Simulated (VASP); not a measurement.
# Mg on the Ga site in a supercell of GaN

Aim: the formation energy and local structure of Mg on the Ga site in GaN. The start is a cell from a database of measured crystal structures.

Method: PBEsol; plane waves and PAW (Ga, N), in the first sound run; inputs show where later runs differ, in VASP 6.6.1.

Experimental background.

“Vacancy defect in bulk and at (10overline10) surface of GaN: A combined first-principles theoretical and experimental analysis” (2017, arxiv:1710.05670) quotes from earlier work for GaN, wurtzite (bulk w-GaN, literature): lattice constant a (a, Expt. column of Table I) 3.189 Å; lattice constant c (c, Expt. column of Table I) 5.186 Å.

“Thermoelectric Properties of GaN with Carrier Concentration Modulation: An Experimental and Theoretical Investigation” (2020, arxiv:2008.11387) quotes from earlier work for GaN, wurtzite (bulk crystal): band gap (direct gap at Gamma, literature experimental value) 3.4 eV [Rounded literature gap quoted in passing in the theory part; sample, method and …].

The database entry behind the starting cell differs from later determinations by our own check (about 0.3 % short, ideal inner coordinate), so it need not match the best structure at ambient conditions.

## 1. The host crystal

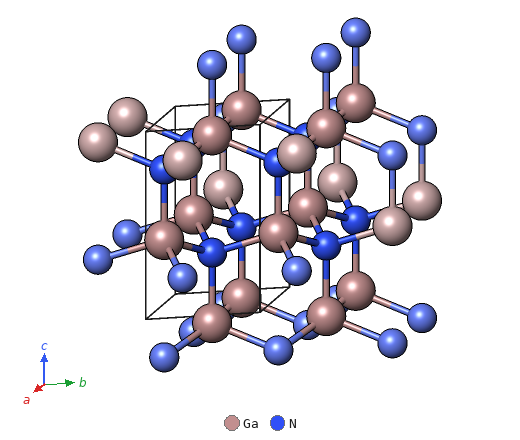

Start, viewed slightly off an axis; gallium pink, nitrogen blue. 2×2×1 cells are drawn. Some periodic images of atoms are drawn too.

## 2. Relaxing the host crystal

The later steps need the crystal at this functional's own lattice; a raised cutoff keeps the stress reliable while the cell changes.

INCAR reads:

```
SYSTEM = GaN
PREC = Accurate
ENCUT = 520
EDIFF = 1E-06
NELM = 120
ISMEAR = 0
SIGMA = 0.05
LREAL = .FALSE.
ALGO = Normal
GGA = PS
NBANDS = 14
LORBIT = 11
LWAVE = .FALSE.
LCHARG = .FALSE.
KPAR = 16
LASPH = .TRUE.
IBRION = 2
NSW = 40
ISIF = 3
EDIFFG = -0.02
POTIM = 0.4
```

POSCAR reads:

```
GaN
1.0
    3.1800000000      0.0000000000      0.0000000000
   -1.5900000000      2.7539607840      0.0000000000
    0.0000000000      0.0000000000      5.1660000000
Ga N
2 2
Direct
    0.6666666667      0.3333333333      0.5000000000
    0.3333333333      0.6666666667      0.0000000000
    0.6666666667      0.3333333333      0.8750000000
    0.3333333333      0.6666666667      0.3750000000
```

KPOINTS reads:

```
Automatic mesh
0
Gamma
7 7 4
0 0 0
```

Potentials, in the order of the species: Ga and N (PBE family, release 64).

Started as:

```console
$ mpirun -np 16 vasp_std
```

What it wrote:

```text
[banner, memory and clock lines left out]
running   16 mpi-ranks, on    1 nodes
 distrk:  each k-point on    1 cores,   16 groups
 distr:  one band on    1 cores,    1 groups

 POSCAR found type information on POSCAR GaN
 POSCAR found :  2 types and       4 ions
|                                                                             |
|           W    W    AA    RRRRR   N    N  II  N    N   GGGG   !!!           |
|           W    W   A  A   R    R  NN   N  II  NN   N  G    G  !!!           |
|           W    W  A    A  R    R  N N  N  II  N N  N  G       !!!           |
|           W WW W  AAAAAA  RRRRR   N  N N  II  N  N N  G  GGG   !            |
|           WW  WW  A    A  R   R   N   NN  II  N   NN  G    G                |
|           W    W  A    A  R    R  N    N  II  N    N   GGGG   !!!           |
|                                                                             |
|     For optimal performance we recommend to set                             |
|       NCORE = 2 up to number-of-cores-per-socket                            |
|     NCORE specifies how many cores store one orbital (NPAR=cpu/NCORE).      |
|     This setting can greatly improve the performance of VASP for DFT.       |
|     The default, NCORE=1 might be grossly inefficient on modern             |
|     multi-core architectures or massively parallel machines. Do your        |
|     Unfortunately you need to use the default for GW and RPA                |
|     calculations (for HF NCORE is supported but not extensively tested      |
|     yet).                                                                   |
|                                                                             |

|                                                                             |
|               ----> ADVICE to this user running VASP <----                  |
|                                                                             |
|     You enforced a specific xc type in the INCAR file but a different       |
|     [... a line on the potential file left out ...]
|     I HOPE YOU KNOW WHAT YOU ARE DOING!                                     |
|                                                                             |

 LDA part: xc-table for (Slater+PW92), standard interpolation
 POSCAR, INCAR and KPOINTS ok, starting setup
 FFT: planning ... GRIDC
 FFT: planning ... GRID_SOFT
 FFT: planning ... GRID
 WAVECAR not read
 entering main loop
       N       E                     dE             d eps       ncg     rms          rms(c)
DAV:   1     0.552322933466E+02    0.55232E+02   -0.74683E+03   672   0.103E+03
DAV:   2    -0.257738716544E+02   -0.81006E+02   -0.74984E+02   936   0.205E+02
DAV:   3    -0.299186096179E+02   -0.41447E+01   -0.41205E+01   882   0.495E+01
DAV:   4    -0.299500149214E+02   -0.31405E-01   -0.31393E-01   738   0.481E+00
DAV:   5    -0.299503351735E+02   -0.32025E-03   -0.32018E-03   846   0.446E-01    0.129E+01
DAV:   6    -0.262364219041E+02    0.37139E+01   -0.98909E+00   792   0.234E+01    0.538E+00
DAV:   7    -0.261703805443E+02    0.66041E-01   -0.64404E-01   696   0.589E+00    0.309E+00
DAV:   8    -0.260987315761E+02    0.71649E-01   -0.66675E-02   768   0.225E+00    0.388E-01
DAV:   9    -0.260948638137E+02    0.38678E-02   -0.84975E-03   870   0.743E-01    0.157E-01
DAV:  10    -0.260951082029E+02   -0.24439E-03   -0.94181E-04   684   0.217E-01    0.420E-02
DAV:  11    -0.260950958961E+02    0.12307E-04   -0.26865E-05   918   0.430E-02    0.164E-02
DAV:  12    -0.260950957065E+02    0.18958E-06   -0.55431E-06   720   0.185E-02
   1 F= -.26095096E+02 E0= -.26095096E+02  d E =-.260951E+02
 curvature:   0.00 expect dE= 0.000E+00 dE for cont linesearch  0.000E+00
 trial: gam= 0.00000 g(F)=  0.439E-02 g(S)=  0.151E+00 ort = 0.000E+00 (trialstep = 0.100E+01)
 search vector abs. value=  0.155E+00
 bond charge predicted
       N       E                     dE             d eps       ncg     rms          rms(c)
DAV:   1    -0.263106720394E+02   -0.21558E+00   -0.40984E+00   678   0.169E+01    0.309E+00
DAV:   2    -0.261210507899E+02    0.18962E+00   -0.53513E-01   690   0.574E+00    0.778E-01
DAV:   3    -0.261177305413E+02    0.33202E-02   -0.33565E-02   756   0.143E+00    0.380E-01
DAV:   4    -0.261148643607E+02    0.28662E-02   -0.20134E-03   762   0.372E-01    0.113E-01
DAV:   5    -0.261145698157E+02    0.29455E-03   -0.59290E-04   810   0.184E-01    0.532E-02
DAV:   6    -0.261145614273E+02    0.83884E-05   -0.49305E-05   726   0.570E-02    0.132E-02
DAV:   7    -0.261145581142E+02    0.33131E-05   -0.10040E-05   804   0.227E-02    0.290E-03
DAV:   8    -0.261145581501E+02   -0.35860E-07   -0.48158E-07   378   0.591E-03
   2 F= -.26114558E+02 E0= -.26114558E+02  d E =-.194624E-01
 trial-energy change:   -0.019462  1 .order   -0.023769   -0.155349    0.107811
 step:   0.5662(harm=  0.5903)  dis= 0.00369  next Energy=   -26.138294 (dE=-0.432E-01)
 bond charge predicted
       N       E                     dE             d eps       ncg     rms          rms(c)
DAV:   1    -0.261741491983E+02   -0.59591E-01   -0.78537E-01   678   0.756E+00    0.133E+00
DAV:   2    -0.261391301569E+02    0.35019E-01   -0.94966E-02   690   0.243E+00    0.350E-01
DAV:   3    -0.261384822718E+02    0.64789E-03   -0.67223E-03   768   0.637E-01    0.159E-01
DAV:   4    -0.261379974990E+02    0.48477E-03   -0.33660E-04   762   0.157E-01    0.567E-02
DAV:   5    -0.261379340346E+02    0.63464E-04   -0.11523E-04   786   0.797E-02    0.260E-02
DAV:   6    -0.261379343792E+02   -0.34453E-06   -0.66328E-06   762   0.222E-02
   3 F= -.26137934E+02 E0= -.26137934E+02  d E =-.428387E-01
 curvature:  -0.29 expect dE=-0.440E-04 dE for cont linesearch -0.408E-06
 trial: gam=-0.00203 g(F)=  0.404E-04 g(S)=  0.109E-03 ort = 0.464E-03 (trialstep = 0.913E+00)
 search vector abs. value=  0.148E-03
 reached required accuracy - stopping structural energy minimisation
```

The job ended after 7.8 s (16 MPI ranks of AMD EPYC 9R45, shared host; peak memory 2.8 GiB).

The logs omit lines about the potential files and the build; timing stands in the text.

OUTCAR, selected parts (step 2):

```text
ion  position               nearest neighbor table
   1  0.667  0.333  0.500-   3 1.94   4 1.95   4 1.95   4 1.95   2 3.17   2 3.17   2 3.17   2 3.17
                             2 3.17   2 3.17
   2  0.333  0.667  0.000-   4 1.94   3 1.95   3 1.95   3 1.95   1 3.17   1 3.17   1 3.17   1 3.17
                             1 3.17   1 3.17
   3  0.667  0.333  0.875-   1 1.94   2 1.95   2 1.95   2 1.95
   4  0.333  0.667  0.375-   2 1.94   1 1.95   1 1.95   1 1.95

  LATTYP: Found a hexagonal cell.
 ALAT       =     3.1800000000
 C/A-ratio  =     1.6245283019

 Subroutine GETGRP returns: Found 12 space group operations
 (whereof  6 operations were pure point group operations)

The static configuration has the point symmetry C_3v.
 The point group associated with its full space group is C_6v.

 Found     24 irreducible k-points:

   k-points           NKPTS =     24   k-points in BZ     NKDIM =     24   number of bands    NBANDS=     14

   dimension x,y,z NGX =    24 NGY =   24 NGZ =   40
   dimension x,y,z NGXF=    48 NGYF=   48 NGZF=   80

   ENCUT  =  520.0 eV  38.22 Ry    6.18 a.u.   5.91  5.91  9.61*2*pi/ulx,y,z

   NELECT =      16.0000    total number of electrons

 k-points in reciprocal lattice and weights: Automatic mesh
   0.00000000  0.00000000  0.00000000       0.005
   0.14285714  0.00000000  0.00000000       0.031
   0.28571429 -0.00000000  0.00000000       0.031
   0.42857143  0.00000000  0.00000000       0.031
   0.14285714  0.14285714  0.00000000       0.031
   0.28571429  0.14285714  0.00000000       0.061
   0.42857143  0.14285714  0.00000000       0.031
   0.28571429  0.28571429  0.00000000       0.031
   0.00000000  0.00000000  0.25000000       0.010
[...]
0.42857143  0.14285714  0.50000000       0.031
   0.28571429  0.28571429  0.50000000       0.031

 average (electrostatic) potential at core
       1 -12.8739       2 -12.8739       3 -64.5902       4 -64.5902

 E-fermi :   2.8554

 k-point     1 :       0.0000    0.0000    0.0000
  band No.  band energies     occupation
    ...
      4       1.6243      2.00000
      5       1.6243      2.00000
      6       2.5818      2.00000
      7       2.6219      2.00000
      8       2.6219      2.00000
      9       4.3773      0.00000
     10       6.7336      0.00000
     11      11.6160      0.00000
     12      12.3772      0.00000
     13      12.3772      0.00000
    ...

 k-point     2 :       0.1429    0.0000    0.0000
  band No.  band energies     occupation
    ...
      4       0.2972      2.00000
      5       1.1780      2.00000
      6       1.2440      2.00000
      7       2.3823      2.00000
      8       2.4488      2.00000
      9       5.6549      0.00000
     10       7.7850      0.00000
     11      10.8993      0.00000
     12      11.5014      0.00000
     13      12.8341      0.00000
    ...

 k-point     3 :       0.2857   -0.0000    0.0000
  band No.  band energies     occupation
    ...
      4      -1.7822      2.00000
      5      -0.7559      2.00000
      6       0.5381      2.00000
      7       1.7162      2.00000
      8       2.0359      2.00000
      9       7.0538      0.00000
     10       8.3696      0.00000
     11       9.5865      0.00000
     12      10.9202      0.00000
     13      12.6181      0.00000
    ...

  Total        0.0508715      0.0508715     -0.0783173      0.0000000      0.0000000      0.0000000
  in kB        1.7362137      1.7362137     -2.6729203      0.0000000      0.0000000      0.0000000
  external PRESSURE =       0.2665024 kB  Pullay stress =       0.0000000 kB

  energy-cutoff  :      520.00
  volume of cell :       46.94
      direct lattice vectors                 reciprocal lattice vectors
     3.216128009  0.000000000  0.000000000     0.310932897  0.179517192  0.000000000
    -1.608064004  2.785248557  0.000000000     0.000000000  0.359034384  0.000000000
    -0.000000000 -0.000000000  5.240646067     0.000000000  0.000000000  0.190816168

 POSITION                                       TOTAL-FORCE (eV/Angst)
 -----------------------------------------------------------------------------------
      1.60806      0.92842      2.61651         0.000000      0.000000     -0.016177
     -0.00000      1.85683      5.23683         0.000000      0.000000     -0.016177
      1.60806      0.92842      4.58938        -0.000000     -0.000000      0.016177
     -0.00000      1.85683      1.96905        -0.000000     -0.000000      0.016177
 -----------------------------------------------------------------------------------
    total drift:                               -0.000000      0.000000     -0.000286

  FREE ENERGIE OF THE ION-ELECTRON SYSTEM (eV)
  ---------------------------------------------------
  free  energy   TOTEN  =       -26.1379343792 eV

  energy  without entropy=      -26.1379343792  energy(sigma->0) =      -26.13793438

 reached required accuracy - stopping structural energy minimisation

 total charge
# of ion       s       p       d       tot
------------------------------------------
    1        1.017   1.405   0.374   2.796
    2        1.017   1.405   0.374   2.796
    3        1.222   2.483   0.000   3.704
    4        1.222   2.483   0.000   3.704
--------------------------------------------------
tot          4.477   7.776   0.749  13.001

[... 3 further parts left out ...]
```

The gap is read on the k-mesh alone, so it is an upper bound where the band edges lie off the mesh. The PAW data sets were made with PBE, which is usual practice but a small mismatch for other functionals. The data set Ga keeps the semicore shell frozen, which is cheaper and a little less accurate. The run keeps the 12 symmetry operations of its start, so it cannot find a distortion of lower symmetry.

Step by step:

```tsv
step	energy less that of the first step (eV)	largest force (eV/Å)	pressure (GPa)	volume (Å³)
1	0.0000	0.1687	8.03	45.24
2	-0.0195	0.0676	-5.27	48.28
3	-0.0428	0.0162	0.03	46.94
```

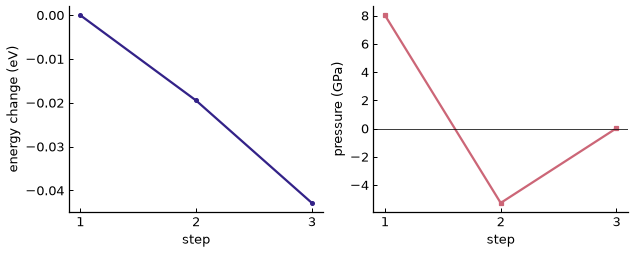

Energy and pressure along the relaxation.

```tsv
conventional cell, symmetrised	before	after	change
a (Å)	3.180	3.216	+1.1 %
b (Å)	3.180	3.216	+1.1 %
c (Å)	5.166	5.241	+1.4 %
volume (Å³/atom)	11.31	11.74	+3.8 %
```

The relaxed structure:

```cif
data_structure
_symmetry_space_group_name_H-M 'P 1'
_symmetry_Int_Tables_number 1
_cell_length_a 3.2161
_cell_length_b 3.2161
_cell_length_c 5.2406
_cell_angle_alpha 90.000
_cell_angle_beta 90.000
_cell_angle_gamma 120.000
_cell_volume 46.94
loop_
_atom_site_label
_atom_site_type_symbol
_atom_site_fract_x
_atom_site_fract_y
_atom_site_fract_z
_atom_site_occupancy
Ga1 Ga 0.66667 0.33333 0.49927 1
Ga2 Ga 0.33333 0.66667 0.99927 1
N3 N 0.66667 0.33333 0.87573 1
N4 N 0.33333 0.66667 0.37573 1
```

A gap read on the k-mesh alone can miss the band edges.

Numbers from this step:

| Quantity | Value |
| --- | --- |
| electronic cycles | 26 |
| electrons | 16 |
| free energy (TOTEN) | -26.14 eV |
| Fermi energy | 2.855 eV |
| metallic | no |
| gap on the k-mesh | 1.755 eV |
| least direct gap on the k-mesh | 1.755 eV |

The run ended after 3 ionic steps, 0.043 eV below its first step, once forces and stress met EDIFFG = -0.02.

(Part 1 of 8 ends here.)

[Lines on the potential files, build, host, timing and source positions are cut from VASP's logs without a mark.]

[Logs are printed without paths, hosts, clocks, repeated set-up lines and the standing remarks that a program may print on its own settings, such as how far it seeks lower states.]

[Hosts, paths, dates, database ids (printed as entryN), source tags and the programs' standing remarks are cut or masked in the printed files.]

[Runs that stopped without an error message from VASP are left out.]

[In band tables of VASP the shares of atoms and orbitals are scaled to a sum of 1 inside the atoms' spheres.]
